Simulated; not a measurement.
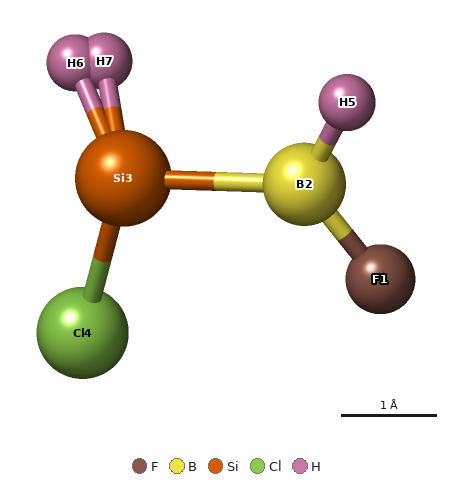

**Figure 1.** The input geometry (ball-and-stick view, seen at a tilt; atoms are numbered from 1 in the order of the input). Bond lengths as drawn: B–F 1.32 Å, B–H 1.20 Å, B–Si 2.03 Å, Cl–Si 2.06 Å, H–H 0.30 Å and H–Si 1.49 to 1.54 Å.

Single-point calculation of BSiH3ClF (charge +1)

BSiH3ClF, charge +1, multiplicity 2, computed with UKS wB97/x2c-TZVPPall.

Some settings of this run were made unusual or wrong on purpose. The geometry comes from this level: PBE0-D4/def2-TZVP.

What the program printed:
```
Functional definition: wB97
  name "wB97"
  cite "Chai & Head-Gordon, J. Chem. Phys. 128, 084106 (2008) doi:10.1063/1.2834918"
  cite "Becke, J. Chem. Phys. 107, 8554 (1997) doi:10.1063/1.475007"
  parameter omega = 0.4/bohr
  parameter cx1 = 1.13116
  parameter cx2 = -2.74915
  parameter cx3 = 12.0900
  parameter cx4 = -5.71642
  parameter css1 = -2.55352
  parameter css2 = 11.8926
  parameter css3 = -26.9452
  parameter css4 = 17.0927
  parameter cos1 = 3.99051
  parameter cos2 = -17.0066
  parameter cos3 = 1.07292
  parameter cos4 = 8.88211
  # The coefficients of nought are those of the uniform gas.
  exchange = spin_sum(e_x_unif_sr(omega)*poly(b97_u_x, 1, cx1, cx2, cx3, cx4)) + exact_x_lr(omega)
  correlation = spin_sum(e_c_pw_same_spin*poly(b97_u_same, 1, css1, css2, css3, css4))
      + integral(e_c_pw_opposite_spin*poly(b97_u_opposite, 1, cos1, cos2, cos3, cos4))
1102 factors; their error is unknown
326 factors; integrals over basis functions are off by at most 2.6e-5 eV
mean field evaluation 1: about -23872.1197 eV, gradient 4.4e1 eV
mean field evaluation 2: about -23867.7075 eV, gradient 6.2e1 eV
mean field evaluation 4: about -23878.7914 eV, gradient 2.3e0 eV
mean field evaluation 8: about -23878.8354 eV, gradient 1.3e-1 eV
mean field evaluation 16: about -23878.8126 eV, gradient 1.5e-3 eV
mean field -23878.81264050 eV, -877.5301788978 hartree, gradient 1.8e-5 eV, S^2 0.756888; 0 other end points of the search recorded, 0 dependent functions left out
reference -23878.81263301 eV, -877.5301786227 hartree; 24, 23 occupied and 164, 165 virtual orbitals, 1102 factors
Total energy: -23878.81263301 eV, -877.5301786227 hartree
Relativity: scalar
```

The run was set up as follows.

Input:
```yaml
crystal:
  periodic: [false, false, false]
  atoms:
    - {symbol: F, position_ang: [-1.076389, -1.882414, -0.182574]}
    - {symbol: B, position_ang: [-0.054231, -1.203015, 0.293258]}
    - {symbol: Si, position_ang: [0.170335, 0.774618, -0.124266]}
    - {symbol: Cl, position_ang: [-1.343737, 1.478429, -1.329276]}
    - {symbol: H, position_ang: [0.728687, -1.807160, 0.979013]}
    - {symbol: H, position_ang: [1.465413, 1.306517, -0.767124]}
    - {symbol: H, position_ang: [1.465413, 1.006517, -0.817124]}
basis:
  gaussian: {orbitals: x2c-TZVPPall, final_grid: {core_spheres: 8, valence_spheres: 7, degree: 23}}
total_charge: 1
magnetization: {spin_polarized: true, initial_magnetization: 1}
hamiltonian: {xc: {name: wB97}}
```

Launch command:
```bash
dft run in.yaml --threads 2 --pin off --events-out ev --progress --plain --max-ram 4352MiB
```

What the run reported:

| quantity | value |
| --- | --- |
| outcome | converged |
| total energy | −23878.8126 eV |
| ⟨S²⟩ | 0.757 |
| SCF solution under orbital rotations | stable |
| hardware | 2 threads of Arm Neoverse V2, 23 GiB of memory available, shared host |
| wall time | 4.5 s (CPU time 8.3 s) |
| peak memory | 0.36 GiB |

What went wrong:

A setting was made wrong on purpose: two atoms are placed far too close. The program still converged; that alone doesn't make its numbers results for the intended system.
